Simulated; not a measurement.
**Al2O3 (R-3c): Si_O, q = 0**

Wanted: the geometry of Si_O at charge 0 in Al2O3 (R-3c), and the states that it brings. We take a cell of 80 host atoms with 1 O taken out and 1 Si put in.

Calculated with an electronic-structure code; plane-wave PAW DFT, PBEsol; relaxation and single points of a defect supercell.

**1. The structure**

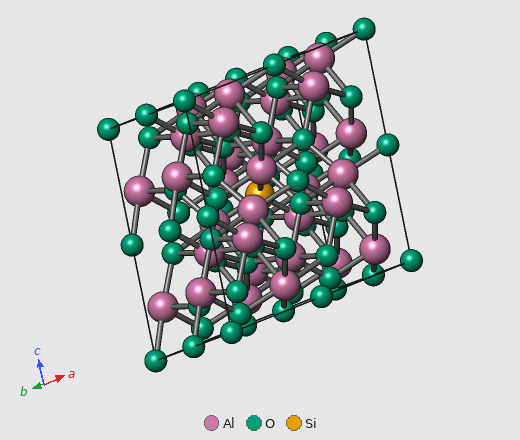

The starting structure, seen slightly off an axis (aluminium pink, oxygen teal, silicon orange). Bonds to atoms that aren't drawn are left out. Some periodic images of atoms are drawn too.

The cell holds 80 atoms: 32 Al, 47 O and 1 Si. Cell: a = 10.278 Å, b = 10.278 Å, c = 10.278 Å, α = 55.3°, β = 55.3°, γ = 55.3°. It derives from Al2O3 (space group R-3c). Nearest the centre at fractional (0.625, 0.278, 0.472): Si49 at 0.00 Å, Al2 at 1.86 Å, Al41 at 1.86 Å, Al53 at 1.97 Å, Al54 at 1.97 Å, O16 at 2.53 Å, O80 at 2.53 Å, O58 at 2.62 Å.

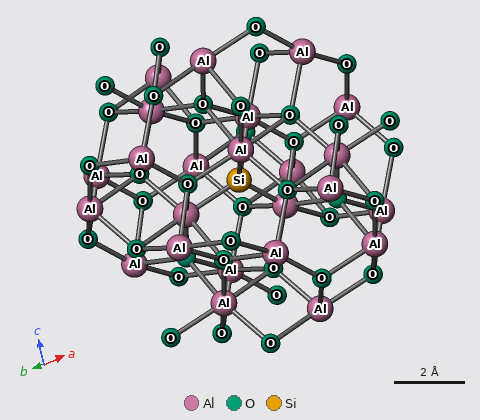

The atoms within 5 Å of the centre.

Structure file:

```xyz
80
Lattice="4.7733 2.7559 8.6752 -4.7733 2.7559 8.6752 0.0000 -5.5117 8.6752" Properties=species:S:1:pos:R:3 pbc="T T T"
Al    0.0000    0.0000    8.4317
Al    0.0000    0.0000   11.0876
Al    0.0000    0.0000    1.9253
Al    0.0000    0.0000    4.5811
O     0.9268   -1.3779    5.4220
O     1.6567    0.1137    7.5908
O    -1.6567   -0.1137    5.4220
O     0.7299    1.4916    5.4220
O    -0.7299   -1.4916    7.5908
O    -0.9268    1.3779    7.5908
Al    0.0000   -2.7559   12.7694
Al    0.0000   -2.7559   15.4252
Al    0.0000   -2.7559    6.2629
Al    0.0000   -2.7559    8.9188
O     0.9268   -4.1338    9.7597
O     1.6567   -2.6422   11.9285
O    -1.6567   -2.8696    9.7597
O     0.7299   -1.2642    9.7597
O    -0.7299   -4.2475   11.9285
O    -0.9268   -1.3779   11.9285
Al   -2.3867    1.3779   12.7694
Al   -2.3867    1.3779   15.4252
Al   -2.3867    1.3779    6.2629
Al   -2.3867    1.3779    8.9188
O    -1.4598    0.0000    9.7597
O    -0.7299    1.4916   11.9285
O    -4.0434    1.2642    9.7597
O    -1.6567    2.8696    9.7597
O    -3.1166   -0.1137   11.9285
O    -3.3135    2.7559   11.9285
Al   -2.3867   -1.3779   17.1070
Al   -2.3867   -1.3779   19.7628
Al   -2.3867   -1.3779   10.6005
Al   -2.3867   -1.3779   13.2564
O    -1.4598   -2.7559   14.0973
O    -0.7299   -1.2642   16.2661
O    -4.0434   -1.4916   14.0973
O    -1.6567    0.1137   14.0973
O    -3.1166   -2.8696   16.2661
O    -3.3135    0.0000   16.2661
Al    2.3867    1.3779   12.7694
Al    2.3867    1.3779   15.4252
Al    2.3867    1.3779    6.2629
Al    2.3867    1.3779    8.9188
O     3.3135    0.0000    9.7597
O     4.0434    1.4916   11.9285
O     0.7299    1.2642    9.7597
O     3.1166    2.8696    9.7597
Si    1.6567   -0.1137   11.9285
O     1.4598    2.7559   11.9285
Al    2.3867   -1.3779   17.1070
Al    2.3867   -1.3779   19.7628
Al    2.3867   -1.3779   10.6005
Al    2.3867   -1.3779   13.2564
O     3.3135   -2.7559   14.0973
O     4.0434   -1.2642   16.2661
O     0.7299   -1.4916   14.0973
O     3.1166    0.1137   14.0973
O     1.6567   -2.8696   16.2661
O     1.4598    0.0000   16.2661
Al    0.0000    2.7559   17.1070
Al    0.0000    2.7559   19.7628
Al    0.0000    2.7559   10.6005
Al    0.0000    2.7559   13.2564
O     0.9268    1.3779   14.0973
O     1.6567    2.8696   16.2661
O    -1.6567    2.6422   14.0973
O     0.7299    4.2475   14.0973
O    -0.7299    1.2642   16.2661
O    -0.9268    4.1338   16.2661
Al    0.0000    0.0000   21.4446
Al    0.0000    0.0000   24.1004
Al    0.0000    0.0000   14.9382
Al    0.0000    0.0000   17.5940
O     0.9268   -1.3779   18.4349
O     1.6567    0.1137   20.6037
O    -1.6567   -0.1137   18.4349
O     0.7299    1.4916   18.4349
O    -0.7299   -1.4916   20.6037
O    -0.9268    1.3779   20.6037
```

The host's dielectric constants go in as inputs: (3.29, 3.29, 3.26) for the electrons alone, (9.66, 9.66, 11.75) with the ions, from a response run on this crystal (DFPT, PBEsol) at that run's own cell.

The cell's shortest repeat is 9.5 Å.

**2. Relaxing the atoms, PBEsol**

Random displacements of about 0.05 Å break the site symmetry at the start, so that the relaxation can reach a distorted minimum if there is one. Forces are taken at one point at (¼, ¼, ¼).

The input, q0.relax/input.yaml:

```yaml
crystal:
  lattice:
    - [2.38665266, 1.37793456, 4.33762254]
    - [-2.38665266, 1.37793456, 4.33762254]
    - [0.0, -2.75586912, 4.33762254]
  atoms:
    - { symbol: Al, position: [0.6479532, 0.6479532, 0.6479532] }
    - { symbol: Al, position: [0.8520468, 0.8520468, 0.8520468] }
    - { symbol: Al, position: [0.1479532, 0.1479532, 0.1479532] }
    - { symbol: Al, position: [0.3520468, 0.3520468, 0.3520468] }
    - { symbol: O, position: [0.44416831, 0.05583169, 0.75] }
    - { symbol: O, position: [0.94416831, 0.25, 0.55583169] }
    - { symbol: O, position: [0.05583169, 0.75, 0.44416831] }
    - { symbol: O, position: [0.75, 0.44416831, 0.05583169] }
    - { symbol: O, position: [0.25, 0.55583169, 0.94416831] }
    - { symbol: O, position: [0.55583169, 0.94416831, 0.25] }
  supercell: [2, 2, 2]
  defects: [{ substitution: { at: 48, symbol: Si } }]
basis:
  ecutwfc: 420
  xc_grid: 2
hamiltonian:
  xc: pbesol
  pseudopotentials: { kind: paw, paw: { folder: soft_1 }, xc_functional: pbe }
kpoints:
  mp_grid: { grid: [1, 1, 1], shift: [0.25, 0.25, 0.25] }
scf:
  occupations: { method: fixed }
  max_iter: 80
output:
  forces: true
  charged_corrections: { epsilon: [3.29, 3.29, 3.26], static_epsilon: [9.66, 9.66, 11.75] }
relax:
  f_tol: 0.02
  max_steps: 80
  random_displacement: { amplitude: 0.05, seed: 8099 }
checkpoint:
  write: "../q0.relax.run"
  compress: false
  write_wavefunctions: true
  write_every: 100000
```

The run is started by

```
> dft run input.yaml --threads 4 --pin off --max-ram 7536MiB --backend cpu --events-out ev --progress --plain --runs-dir out
```

Numbers of over 12 decimals in the logs are rounded to 6 here.

The program printed:

```text
[... repeated set-up lines and file paths are left out, and long positions are rounded to six places ...]
Engine: dft, x86_64-unknown-linux-gnu
Pseudopotentials: kind: paw
Pseudopotential: Al, paw, valence charge 3, recommended cutoff 420 eV (normal), soft_1/Al.paw
Pseudopotential: O, paw, valence charge 6, recommended cutoff 420 eV (normal), soft_1/O.paw
Pseudopotential: Si, paw, valence charge 4, recommended cutoff 420 eV (normal), soft_1/Si.paw
Functional definition: PBEsol
  exchange = pbesol_x
  correlation = pbesol_c
Crystal: 80 atoms, lattice volume = 684.717 Å³
Basis set: ecut = 420 eV, 13355 PW (Γ), exchange–correlation on 144×144×144 points (8 copies of the dense FFT grid, shifted against one another)
Bands: 271, of which v1, the nominal top of the filled ones, is band 191 counted from 1 (190 counted from 0)
Symmetry: 1 space group operations
k-points: 1
Non-local potential: Al, projectors of the file, l = 0: 2, l = 1: 2, l = 2: 1
Non-local potential: O, projectors of the file, l = 0: 2, l = 1: 2, l = 2: 1
Non-local potential: Si, projectors of the file, l = 0: 2, l = 1: 2, l = 2: 1
PAW form: soft (Blöchl's): semilocal exchange-correlation on the pseudo side does not see the compensation charge
PAW frozen core: Al, regenerated for the run's functional, and the local potential with it (the file was generated under x = pbe(κ = 0.804, μ = 0.219515), c = pbe(β = 0.066725))
PAW frozen core: O, regenerated for the run's functional, and the local potential with it (the file was generated under x = pbe(κ = 0.804, μ = 0.219515), c = pbe(β = 0.066725))
PAW frozen core: Si, regenerated for the run's functional, and the local potential with it (the file was generated under x = pbe(κ = 0.804, μ = 0.219515), c = pbe(β = 0.066725))
PAW one-centre angular grid: Al, 110 points (default); XC on 64 Gauss nodes
PAW one-centre angular grid: O, 110 points (default); XC on 64 Gauss nodes
PAW one-centre angular grid: Si, 110 points (default); XC on 64 Gauss nodes
Initial density: superposition of atomic densities (chi_scale 0.1, normalization cell, long waves kept (reshape's long-wave potential 0.43 eV rms))
Initial wavefunctions: pseudopotential atomic-orbital guess
Functional: x = pbesol(κ = 0.804, μ = 0.123457), c = pbesol(β = 0.046)
SCF iter   1: F=—  HF=-43901.352222 eV  |F-HF|=—  |Δ(HF+E_count)|=         —  Δρ=1.14e-1  dr2=9.64e1  ethr=3.10e-3  ⟨swp⟩=6.0  Hψ=847  notcnv=0  defer=77
preconditioner: auto → Resta (q_TF=auto, 2.475 Å⁻¹)  ε∞=3.4  [insulator: Δε(μ)=0.655 eV  Ē_g=17.909 eV  n_scr=174 (ndim 8)  ℏωp=27.7 eV  f_vac=0.000  ε∞_Penn≈3.4]
SCF iter   2: F=—  HF=-43875.117279 eV  |F-HF|=—  |Δ(HF+E_count)|=    2.62e1  Δρ=4.22e-2  dr2=1.02e1  ethr=3.10e-3  ⟨swp⟩=3.0  Hψ=483  notcnv=0  defer=77
SCF iter   3: F=—  HF=-43872.442988 eV  |F-HF|=—  |Δ(HF+E_count)|=    2.67e0  Δρ=1.87e-2  dr2=1.84e0  ethr=2.66e-3  ⟨swp⟩=2.0  Hψ=431  notcnv=0  defer=77
SCF iter   4: F=—  HF=-43872.052601 eV  |F-HF|=—  |Δ(HF+E_count)|=   3.90e-1  Δρ=4.05e-3  dr2=7.50e-2  ethr=4.83e-4  ⟨swp⟩=3.0  Hψ=433  notcnv=0  defer=77
SCF iter   5: F=—  HF=-43872.057068 eV  |F-HF|=—  |Δ(HF+E_count)|=   4.47e-3  Δρ=2.47e-3  dr2=3.38e-2  ethr=1.96e-5  ⟨swp⟩=3.0  Hψ=467  notcnv=0  defer=78
SCF iter   6: F=—  HF=-43872.052880 eV  |F-HF|=—  |Δ(HF+E_count)|=   4.19e-3  Δρ=8.89e-4  dr2=5.78e-3  ethr=8.85e-6  ⟨swp⟩=2.0  Hψ=387  notcnv=0  defer=78
SCF iter   7: F=—  HF=-43872.053300 eV  |F-HF|=—  |Δ(HF+E_count)|=   4.19e-4  Δρ=4.48e-4  dr2=1.37e-3  ethr=1.51e-6  ⟨swp⟩=2.0  Hψ=345  notcnv=0  defer=78
SCF iter   8: F=—  HF=-43872.053461 eV  |F-HF|=—  |Δ(HF+E_count)|=   1.61e-4  Δρ=1.59e-4  dr2=1.64e-4  ethr=3.60e-7  ⟨swp⟩=2.0  Hψ=202  notcnv=0  defer=78
SCF iter   9: F=—  HF=-43872.053500 eV  |F-HF|=—  |Δ(HF+E_count)|=   3.95e-5  Δρ=4.06e-5  dr2=1.35e-5  ethr=4.31e-8  ⟨swp⟩=2.0  Hψ=344  notcnv=0  defer=78
SCF iter  10: F=-43872.053505 eV  HF=-43872.053506 eV  |F-HF|=2.61e-7  |Δ(HF+E_count)|=   5.59e-6  Δρ=1.67e-5  dr2=1.69e-6  ethr=2.62e-9  ⟨swp⟩=3.0  Hψ=657  notcnv=0
SCF 1 converged in 10 iterations: F = -43872.053505 eV  dr2 = 1.69e-6
  greatest PAW one-centre occupation: 0.860 electrons in one spin orbital (limit 2), on the O atom at site 79 (counted from 0), in its partial waves of l = 0
relax step   1: F+E_penalty+E_count = -43872.05350535 eV  Δ(F+E_penalty+E_count) = +0.000e0 eV  max|allowed force component| = 1.015e1 eV/Å  Δτ_max = 0.0000 Å  (10 SCF iters, dr2 threshold 1.00e-5 eV, accepted)
[... the SCF cycles and remarks between the steps are left out from here to the last step ...]
relax step   2: F+E_penalty+E_count = -43877.78491127 eV  Δ(F+E_penalty+E_count) = -5.731e0 eV  max|allowed force component| = 3.232e0 eV/Å  Δτ_max = 0.1990 Å  (6 SCF iters, dr2 threshold 1.00e-4 eV, accepted)
relax step   3: F+E_penalty+E_count = -43879.79280386 eV  Δ(F+E_penalty+E_count) = -2.008e0 eV  max|allowed force component| = 7.838e-1 eV/Å  Δτ_max = 0.2000 Å  (6 SCF iters, dr2 threshold 1.00e-4 eV, accepted)
relax step   4: F+E_penalty+E_count = -43879.77475281 eV  Δ(F+E_penalty+E_count) = +1.805e-2 eV  max|allowed force component| = 1.459e0 eV/Å  Δτ_max = 0.2000 Å  (6 SCF iters, dr2 threshold 3.84e-5 eV, rejected (line search))
relax step   5: F+E_penalty+E_count = -43879.96149362 eV  Δ(F+E_penalty+E_count) = -1.687e-1 eV  max|allowed force component| = 3.839e-1 eV/Å  Δτ_max = 0.1000 Å  (9 SCF iters, accepted)
relax step   6: F+E_penalty+E_count = -43880.00630005 eV  Δ(F+E_penalty+E_count) = -4.481e-2 eV  max|allowed force component| = 2.488e-1 eV/Å  Δτ_max = 0.0830 Å  (6 SCF iters, dr2 threshold 9.21e-6 eV, accepted)
relax step   7: F+E_penalty+E_count = -43880.02119146 eV  Δ(F+E_penalty+E_count) = -1.489e-2 eV  max|allowed force component| = 3.976e-2 eV/Å  Δτ_max = 0.0341 Å  (5 SCF iters, dr2 threshold 1.48e-5 eV, accepted)
relax step   8: F+E_penalty+E_count = -43880.02144355 eV  Δ(F+E_penalty+E_count) = -2.521e-4 eV  max|allowed force component| = 2.999e-2 eV/Å  Δτ_max = 0.0353 Å  (7 SCF iters, accepted)
SCF iter   1: F=—  HF=-43880.021961 eV  |F-HF|=—  |Δ(HF+E_count)|=         —  Δρ=5.05e-4  dr2=2.31e-3  ethr=5.51e-6  ⟨swp⟩=5.0  Hψ=519  notcnv=0  defer=78
SCF iter   2: F=—  HF=-43880.021436 eV  |F-HF|=—  |Δ(HF+E_count)|=   5.26e-4  Δρ=2.15e-4  dr2=2.94e-4  ethr=6.03e-7  ⟨swp⟩=2.0  Hψ=283  notcnv=0  defer=78
SCF iter   3: F=—  HF=-43880.021345 eV  |F-HF|=—  |Δ(HF+E_count)|=   9.12e-5  Δρ=7.46e-5  dr2=3.17e-5  ethr=7.71e-8  ⟨swp⟩=2.0  Hψ=341  notcnv=0  defer=77
SCF iter   4: F=—  HF=-43880.021810 eV  |F-HF|=—  |Δ(HF+E_count)|=   4.65e-4  Δρ=3.12e-5  dr2=4.96e-6  ethr=8.30e-9  ⟨swp⟩=2.0  Hψ=348  notcnv=0  defer=75
SCF iter   5: F=—  HF=-43880.021809 eV  |F-HF|=—  |Δ(HF+E_count)|=   1.00e-6  Δρ=5.29e-6  dr2=1.69e-7  ethr=1.30e-9  ⟨swp⟩=2.0  Hψ=366  notcnv=0  defer=75
SCF iter   6: F=-43880.021809 eV  HF=-43880.021809 eV  |F-HF|=2.22e-8  |Δ(HF+E_count)|=   1.34e-8  Δρ=2.56e-6  dr2=3.41e-8  ethr=2.62e-11  ⟨swp⟩=4.0  Hψ=699  notcnv=0
SCF 9 converged in 6 iterations: F = -43880.021809 eV  dr2 = 3.41e-8
relax step   9: F+E_penalty+E_count = -43880.02180894 eV  Δ(F+E_penalty+E_count) = -3.654e-4 eV  max|allowed force component| = 9.147e-3 eV/Å  Δτ_max = 0.0162 Å  (6 SCF iters, accepted)
NSCF: frozen V_eff on 1 k-points
the band table was solved once a step of the walk had ended and its energy, with any forces and stress, was formed, with the checks that follow a solve (1402 applications of the Hamiltonian). They found nothing against the state; [...]
SCF converged after 6 iterations
Free energy (F): -43880.021809 eV
Harris-Foulkes:  -43880.021809 eV  (|F-HF|=2.22e-8)
Internal energy: -43880.021809 eV  (E = F + TS)
E sigma→0 (E₀):  -43880.021809 eV
Fermi energy:    10.939845 eV
--- Per-component energies (eV) ---
  E_band       = 519.043621
  E_kinetic    = 8990.095148
  E_local      = -15582.226082  (includes V_loc(G=0)·N_el)
  E_nonlocal   = 2810.632587
  E_hartree    = 5935.620943
  E_xc         = -4673.810178
  E_vxc        = -5381.896104  (∫ρ·V_xc dr)
  E_paw        = -22524.444244  (= ΣΔE_a)
  E_vpaw       = -2188.841174  (= ΣTr[D̂ρ^β])
  E_aug_tail   = 0.037293  (compensation charges beyond the density's cutoff)
  E_ewald      = -18838.229818
  E_core_change = 2.302543  (= ΣΔE_core)
  E_smearing   = -0.000000  (= −TS)
  E_closure    = -0.000000  (closes the sum)
  Σ components = -43880.021809   (vs F -43880.021809, Δ=0.00e0)
--- Forces (eV/Å), atoms counted from 1 ---
  atom   1  Al    -0.00177040    -0.00324142     0.00158356
  atom   2  Al    -0.00094733     0.00364071     0.00192385
  [... 13 atoms left out ...]
  atom  16  O      0.00066602    -0.00184628    -0.00070143
  [... 1 atom left out ...]
  atom  18  O     -0.00149190    -0.00139274    -0.00214517
  [... 22 atoms left out ...]
  atom  41  Al    -0.00584508    -0.00117730     0.00914730
  [... 3 atoms left out ...]
  atom  45  O      0.00477651     0.00164553    -0.00223306
  [... 3 atoms left out ...]
  atom  49  Si    -0.00404166     0.00251004    -0.00081483
  [... 3 atoms left out ...]
  atom  53  Al    -0.00817297     0.00396310    -0.00107430
  atom  54  Al    -0.00417986    -0.00192725     0.00155642
  [... 3 atoms left out ...]
  atom  58  O      0.00017250     0.00075673     0.00317102
  [... 21 atoms left out ...]
  atom  80  O      0.00221120    -0.00313157     0.00212199
  max |Σ_I F_I| component: 1.45e-5 eV/Å
--- Band table (eV) ---
  k-point 0: bands = ["-11.4970", "-10.9883", "-10.6131", "-10.5857", [... 263 left out ...] "20.5420", "20.5604", "20.6466", "20.7167"]
--- Relaxed structure (9 steps of the walk, 8 accepted, 0 SCFs on fresh bases) ---
  F+E_penalty+E_count = -43880.02180894 eV   max|allowed force component| = 9.147e-3 eV/Å
  atoms:
    - { symbol: Al, position: [0.322051, 0.319283, 0.325705] }
    - { symbol: Al, position: [0.385256, 0.462167, 0.417828] }
    [... 13 atoms left out ...]
    - { symbol: O, position: [0.462579, 0.112294, 0.796057] }
    [... 1 atom left out ...]
    - { symbol: O, position: [0.361694, 0.218880, 0.531325] }
    [... 22 atoms left out ...]
    - { symbol: Al, position: [0.864391, 0.332183, 0.287011] }
    [... 3 atoms left out ...]
    - { symbol: O, position: [0.714343, 0.043410, 0.382276] }
    [... 3 atoms left out ...]
    - { symbol: Si, position: [0.624423, 0.302213, 0.449691] }
    [... 3 atoms left out ...]
    - { symbol: Al, position: [0.550583, 0.069820, 0.597628] }
    - { symbol: Al, position: [0.699621, 0.152105, 0.680670] }
    [... 3 atoms left out ...]
    - { symbol: O, position: [0.888008, 0.218548, 0.531741] }
    [... 21 atoms left out ...]
    - { symbol: O, position: [0.786772, 0.954160, 0.637888] }
```

Elapsed: 31 s, on 4 threads of Intel Xeon Gold 6455B (Sapphire Rapids), shared host; peak memory 1.4 GiB; 1.9 min of CPU time.

The steps of the relaxation:

| step | energy less that of the first step (eV) | largest force component (eV/Å) |
| --- | --- | --- |
| 1 | 0.0000 | 10.1477 |
| 2 | -5.7314 | 3.2318 |
| 3 | -7.7393 | 0.7838 |
| 4 | -7.7212 | 1.4588 |
| 5 | -7.9080 | 0.3839 |
| 6 | -7.9528 | 0.2488 |
| 7 | -7.9677 | 0.0398 |
| 8 | -7.9679 | 0.0300 |
| 9 | -7.9683 | 0.0091 |

Relaxation step 4 was tried and not accepted.

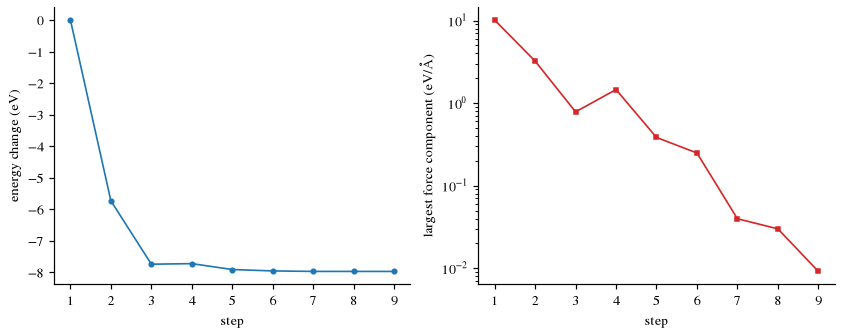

Energy and largest force along the relaxation.

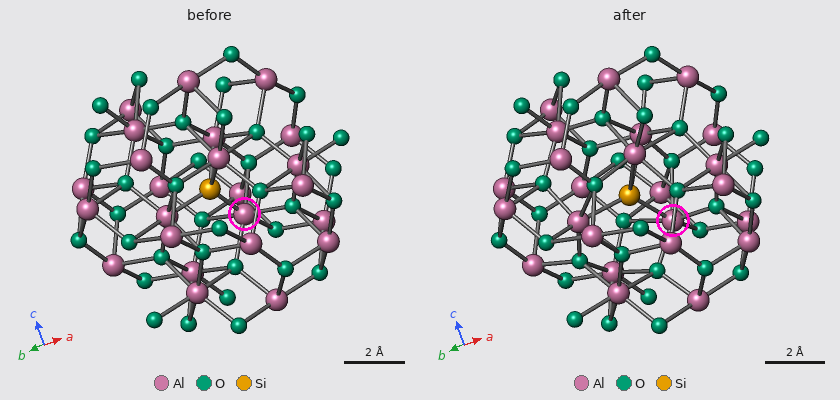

Before and after: the atoms that start within 5 Å of the centre. Al41, which moves most, is ringed if it is among them.

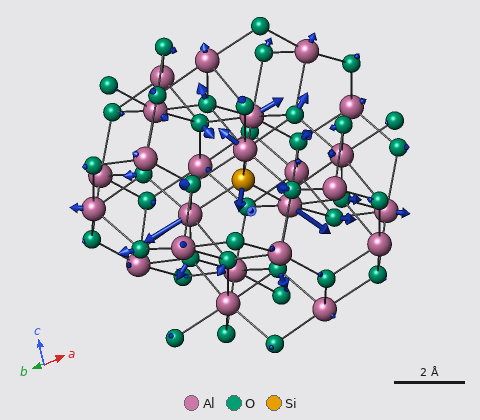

Displacements in the relaxation from the typed sites near the centre, exaggerated, the mean shift taken out; the longest in the cell stands for 0.39 Å.

The atoms that moved most (Å, from the sites as typed, ahead of the random displacement, the mean shift of all atoms taken out):

| atom | dx | dy | dz | length |
| --- | --- | --- | --- | --- |
| Al41 | 0.155 | 0.339 | 0.102 | 0.386 |
| Al2 | -0.365 | 0.033 | -0.110 | 0.383 |
| Al54 | 0.228 | -0.026 | 0.038 | 0.233 |
| Al53 | -0.090 | -0.205 | -0.033 | 0.227 |
| Si49 | -0.117 | 0.190 | 0.012 | 0.223 |
| O57 | 0.070 | 0.088 | -0.132 | 0.174 |
| O45 | -0.109 | -0.018 | 0.131 | 0.172 |
| O50 | -0.012 | 0.159 | 0.044 | 0.166 |

The largest force component ends at 0.0091 eV/Å, within the tolerance of 0.02 eV/Å. The energy fell by 7.97 eV, counted from the randomly displaced start.

Neighbours of Si49 at the end:

| atom | distance (Å) |
| --- | --- |
| Al2 | 2.135 |
| Al41 | 2.136 |
| Al54 | 2.276 |
| Al53 | 2.283 |
| O57 | 2.614 |
| O45 | 2.642 |
| O65 | 2.705 |
| O47 | 2.723 |

[end of part 1 of 2]

[Logs are printed without paths, hosts, clocks, repeated set-up lines and the standing remarks that a program may print on its own settings, such as how far it seeks lower states.]

[Hosts, paths, dates, database ids (printed as entryN), source tags and the programs' standing remarks are cut or masked in the printed files.]

[A defect's name tells the site on which it was built; relaxed atoms can leave that site.]

[For some hosts the program warned that the k-mesh of the response run may be too coarse for force constants and the static dielectric constant; such warnings are not shown here.]
